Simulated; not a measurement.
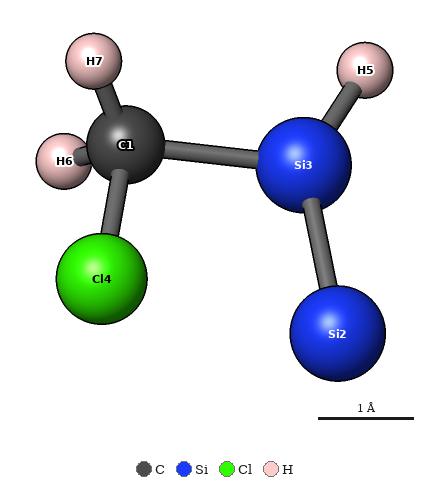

*The structure as given in the input (ball-and-stick view, seen at a tilt; atoms are numbered from 1 in the order of the input).*

## Single-point calculation, with input and output: CH₃ClSi₂

- system: CH₃ClSi₂
- method: RKS PBE-D4/def2-TZVPP

The geometry comes from this level: PBE0-D4/def2-TZVP.

Input file:
```yaml
crystal:
  periodic: [false, false, false]
  atoms:
    - {symbol: C, position_ang: [0.623962, 0.153569, 0.313859]}
    - {symbol: Si, position_ang: [-1.578990, -1.627090, -1.060295]}
    - {symbol: Si, position_ang: [-1.114154, 0.421473, -0.410722]}
    - {symbol: Cl, position_ang: [0.749751, -1.628549, -0.012666]}
    - {symbol: H, position_ang: [-1.632597, 1.813881, -0.344672]}
    - {symbol: H, position_ang: [0.745402, 0.271539, 1.390519]}
    - {symbol: H, position_ang: [1.463745, 0.614712, -0.205731]}
basis:
  gaussian: {orbitals: def2-TZVPP}
hamiltonian: {xc: pbe, dispersion: d4}
```

Run on 2 threads of Arm Neoverse V2, 23 GiB of memory available, shared host.

Run as:
```bash
dft run in.yaml --threads 2 --pin off --events-out ev --progress --plain --max-ram 4352MiB
```

The program's output:
```
Functional definition: PBE
  name "PBE"
  cite "Perdew, Burke & Ernzerhof, Phys. Rev. Lett. 77, 3865 (1996) doi:10.1103/PhysRevLett.77.3865"
  parent pbe
  parameter kappa = 0.804
  parameter beta = 0.06672455060314922
  exchange = pbe_x(kappa = kappa, mu = beta*pi^2/3)
  correlation = pbe_c(beta = beta)
1227 factors; their error is unknown
mean field evaluation 1: about -29339.2392 eV, gradient 5.9e1 eV
mean field evaluation 2: about -29282.5101 eV, gradient 1.3e2 eV
mean field evaluation 4: about -29344.6979 eV, gradient 2.7e1 eV
mean field evaluation 8: about -29347.8969 eV, gradient 2.0e-1 eV
mean field evaluation 16: about -29347.8506 eV, gradient 2.0e-4 eV
mean field -29347.85059778 eV, -1078.5136167810 hartree, gradient 1.1e-5 eV, S^2 0.000000; 0 other end points of the search recorded, 0 dependent functions left out
reference -29347.85063533 eV, -1078.5136181606 hartree; 27, 27 occupied and 172, 172 virtual orbitals, 1227 factors
Total energy: -29348.08710928 eV, -1078.5223084183 hartree
```

Summary:

| quantity | value |
| --- | --- |
| outcome | converged |
| total energy | −29348.0871 eV |
| mean-field energy | −29347.8506 eV |
| dispersion energy | −0.2365 eV |
| SCF solution under orbital rotations | stable |
| wall time | 2.5 s (CPU time 4.8 s) |
| peak memory | 0.25 GiB |
